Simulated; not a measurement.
# ZrO2 (P4_2/nmc): converging the G0W0 gap, part 2 of 2

Wanted: a G0W0 gap for ZrO2 (P4_2/nmc) that is converged in bands and cutoff, or an estimate of the limit.

G0W0 on PBE, plane waves, PAW; PAW set soft_1. Known limits of the many-body steps: not at the basis limit; no spin-orbit coupling; coarse k mesh.

So far. Step 4 (530 empty bands, screening to 230 eV): Against the run with 6×6×4 mesh, 246 empty bands, screening to 138 eV, PAW set soft_1 files, the gap moves by +0.09 eV. Step 5 (Changing the k mesh: 4×4×2 mesh, 246 empty bands …): Against the run with 6×6×4 mesh, 246 empty bands, screening to 138 eV, PAW set soft_1 files, the gap moves by −0.012 eV. A band edge is found at another k point on this mesh.

## 6. Changing the frequency model: 6×6×4 mesh, 246 empty bands, screening to 138 eV, plasmon pole, PAW set soft_1 files

A plasmon pole stands in for the full frequency dependence of the screening; this run shows what that costs in accuracy.

input.yaml reads:

```yaml
crystal:
  lattice:
    - [3.5961, 0.0, 0.0]
    - [0.0, 3.5961, 0.0]
    - [0.0, 0.0, 5.177]
  atoms:
    - { symbol: Zr, position: [0.0, 0.0, 0.0] }
    - { symbol: Zr, position: [0.5, 0.5, 0.5] }
    - { symbol: O, position: [0.0, 0.5, 0.203] }
    - { symbol: O, position: [0.0, 0.5, 0.703] }
    - { symbol: O, position: [0.5, 0.0, 0.297] }
    - { symbol: O, position: [0.5, 0.0, 0.797] }
kpoints:
  mp_grid: { grid: [6, 6, 4] }
hamiltonian:
  xc: pbe
  pseudopotentials: { kind: paw, paw: { folder: soft_1 } }
scf:
  occupations: { method: fixed }
gw:
  n_empty_bands: 246
  ecut_chi: 138
  qp_bands: [v2, c2]
  qp_kpoints: band_edges
  screening: { model: godby_needs }
```

The run is started by

```
dft run input.yaml --threads 3 --pin off --max-ram 92160MiB --backend cuda --events-out ev --progress --plain --runs-dir out --devices 1 --max-vram 13GiB
```

Numbers of over 12 decimals in the logs are rounded to 6 here.

Log:

```text
GPUs: using 1 of 1 available (devices: 1).
[...]
GPU FFT provider: cuFFT
GPU libraries: cuBLAS 13.8.2, cuFFT 12.4.0, cuSOLVER 12.3.4
Crystal: 6 atoms, lattice volume = 66.949 Å³
Basis set: ecut = 420 eV, 1297 PW (Γ)
Bands: 30, of which v1, the nominal top of the filled ones, is band 24 counted from 1 (23 counted from 0)
Symmetry: 16 space group operations
[...]
k-points: 30 of 144
[...]
1    26     16.0377   -11.3616    -5.0470   -17.4059  0.8246    17.0390    17.0351  root
[...]
29    23     11.2334   -26.1837     4.4831   -21.2630  0.7877    10.7949    10.7958  root
    29    24     11.2334   -26.1837     4.4831   -21.2630  0.7877    10.7949    10.7958  root
    29    25     16.4407   -11.4270    -5.6992   -18.2860  0.8241    17.6072    17.6005  root
    29    26     16.4407   -11.4270    -5.6992   -18.2860  0.8241    17.6072    17.6005  root
[key lines of the parts left out:]
SCF converged after 7 iterations
Free energy (F): -10647.875938 eV
Fermi energy:    11.253688 eV
```

Run time: 64 s. Hardware: 1 × NVIDIA H100 80GB HBM3 (shared by 6 runs) with 3 threads of AMD EPYC 7R13 (Zen 3), shared host; peak memory 2.1 GiB; 2 min of CPU time.

Numbers from this step:

| Item | Value |
| --- | --- |
| bands summed | 270 |
| plasmon-pole fit frequency | 31.44 eV |
| RPA ε∞ on this mesh (eigenvalues) | 4.947, 5.511, 5.511 |
| plane waves in the screening matrix | 237 |
| G0W0 gap on the mesh | 5.472 eV |
| k of the valence top | 0.1667, 0.1667, 0 |
| k of the conduction bottom | 0, 0, 0 |
| starting gap on the mesh | 4.034 eV |
| least direct G0W0 gap on the computed points | 5.587 eV |

Against the run with 6×6×4 mesh, 246 empty bands, screening to 138 eV, PAW set soft_1 files, the gap moves by −0.03 eV.

## 7. Changing the files: 6×6×4 mesh, 246 empty bands, screening to 138 eV, hard PAW files

Other atomic data (hard PAW) test the pseudisation: the cutoff goes from 420 to 930 eV, with the same valence electrons.

This step: G0W0 on PBE, plane waves, PAW.

input.yaml: that of step 6 with these lines changed.

```diff
@@ -16,3 +16,3 @@
   xc: pbe
-  pseudopotentials: { kind: paw, paw: { folder: soft_1 } }
+  pseudopotentials: { kind: paw, source: dft }
 scf:
@@ -24,2 +24,2 @@
   qp_kpoints: band_edges
-  screening: { model: godby_needs }
+  screening: { model: contour_deformation }
```

Log:

```text
GPUs: using 1 of 1 available (devices: 1).
[...]
GPU FFT provider: cuFFT
GPU libraries: cuBLAS 13.8.2, cuFFT 12.4.0, cuSOLVER 12.3.4
Crystal: 6 atoms, lattice volume = 66.949 Å³
Basis set: ecut = 930 eV, 4265 PW (Γ)
Bands: 30, of which v1, the nominal top of the filled ones, is band 24 counted from 1 (23 counted from 0)
Symmetry: 16 space group operations
[...]
k-points: 30 of 144
[...]
1    26     15.9930   -11.3517    -5.1291   -17.3966  0.7928    16.9182    16.9088  root
[...]
29    23     11.1903   -26.1806     4.3954   -21.2588  0.7607    10.6608    10.6639  root
    29    24     11.1903   -26.1806     4.3954   -21.2588  0.7607    10.6608    10.6639  root
    29    25     16.4009   -11.4214    -5.8079   -18.2799  0.7841    17.4666    17.4515  root
    29    26     16.4009   -11.4214    -5.8079   -18.2799  0.7841    17.4666    17.4515  root
[key lines of the parts left out:]
SCF converged after 8 iterations
Free energy (F): -10649.101812 eV
Fermi energy:    11.213042 eV
```

Wall time 85 s (1 × NVIDIA H100 80GB HBM3 (shared by 6 runs) with 3 threads); peak memory 2 GiB; 2.5 min of CPU time.

Numbers from this step:

```yaml
bands_summed: 270
rpa_eps_infinity_on_this_mesh_eigenvalues: 4.948, 5.512, 5.512
plane_waves_in_the_screening_matrix: 237
g0w0_gap_on_the_mesh: 5.508 eV
k_of_the_valence_top: 0.1667, 0.1667, 0
k_of_the_conduction_bottom: 0, 0, 0
starting_gap_on_the_mesh: 4.027 eV
least_direct_g0w0_gap_on_the_computed_points: 5.620 eV
```

Against the run with 6×6×4 mesh, 246 empty bands, screening to 138 eV, PAW set soft_1 files, the gap moves by +0.006 eV.

## 8. Convergence and cost

Times are wall times on 1 × NVIDIA H100 80GB HBM3 (shared by 6 runs) with 3 threads of AMD EPYC 7R13 (Zen 3), shared host. The host was busy with other work, so they are no guide to cost.

```csv
mesh,files,frequency,bands summed,cutoff (eV),start (eV),G0W0 (eV),time,host memory (GiB)
6×6×4,PAW set soft_1,contour deformation,111,69,4.034,5.464,39 s,1.2
6×6×4,PAW set soft_1,contour deformation,270,138,4.034,5.503,44 s,1.5
6×6×4,PAW set soft_1,contour deformation,554,230,4.034,5.593,1.9 min,2.6
4×4×2,PAW set soft_1,contour deformation,270,138,4.026,5.491,17 s,1.2
6×6×4,PAW set soft_1,plasmon pole,270,138,4.034,5.472,64 s,2.1
6×6×4,hard PAW,contour deformation,270,138,4.027,5.508,85 s,2.0
```

How the two edges are built up, in eV (the quasiparticle level is the starting level plus Σx plus Σc less Vxc):

| run | edge | start | Σx | Σc | Vxc | Z | QP |
| --- | --- | --- | --- | --- | --- | --- | --- |
| 111 bands | valence top | 11.23 | -26.18 | 4.79 | -21.26 | 0.77 | 11.10 |
| 111 bands | conduction bottom | 15.29 | -10.60 | -5.08 | -16.95 | 0.81 | 16.56 |
| 270 bands | valence top | 11.25 | -26.44 | 4.58 | -21.34 | 0.76 | 10.73 |
| 270 bands | conduction bottom | 15.29 | -10.60 | -5.40 | -16.95 | 0.80 | 16.24 |
| 554 bands | valence top | 11.25 | -26.44 | 4.35 | -21.34 | 0.75 | 10.50 |
| 554 bands | conduction bottom | 15.29 | -10.60 | -5.54 | -16.95 | 0.80 | 16.10 |

 Where G0W0 reorders the edges (111 bands), the two states listed lie further apart at the start than the starting gap.

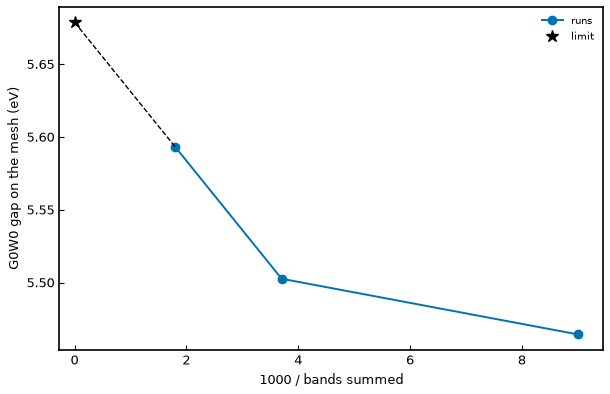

The gap against one over the number of bands; the dashed line carries the two highest rungs to the limit.

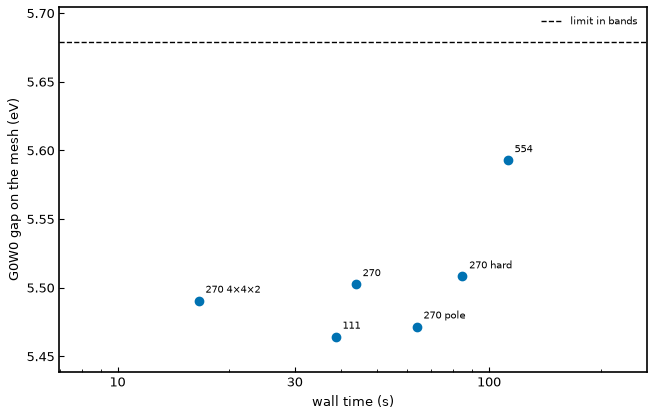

Result against wall time.

## 9. What came out

```json
{"111 bands, 69 eV": "5.464 eV", "270 bands, 138 eV": "5.503 eV", "554 bands, 230 eV": "5.593 eV", "estimated limit in bands and cutoff": "5.68 eV", "mesh and start": "6×6×4, PBE"}
```

In words: A line in one over the bands through the two highest rungs gives 5.68 eV, +0.09 eV from the top rung; the pair below can't check it, so it is rough. The rungs stand 0.21 eV (111 bands), 0.18 eV (270 bands) and 0.09 eV (554 bands) from it. From 111 to 554 bands the gap moves by +0.13 eV while the time grows 2.9-fold. On the 4×4×2 mesh in place of 6×6×4 the gap differs by −0.01 eV, of which −0.01 eV is already in the start. The plasmon-pole model gives −0.03 eV against contour deformation, 2 % of the correction, and saved no time in this program. Hard PAW files move the gap by +0.01 eV at equal bands and cutoff, −0.01 eV of it in the start. The many-body steps are scalar-relativistic: spin-orbit coupling is not in them.

[Paths, hosts, dates, memory and timing lines, banners, echoed tables and standing remarks are left out of the program output.]

[Logs are printed without paths, hosts, clocks, repeated set-up lines and the standing remarks that a program may print on its own settings, such as how far it seeks lower states.]

[Runs of the session that timed out or met a known fault of the program may be left out.]

[Cells called generated may have been cut or substituted from an entry of the Crystallography Open Database or the Materials Project.]

[Hosts, paths, dates, database ids (printed as entryN), source tags and the programs' standing remarks are cut or masked in the printed files.]
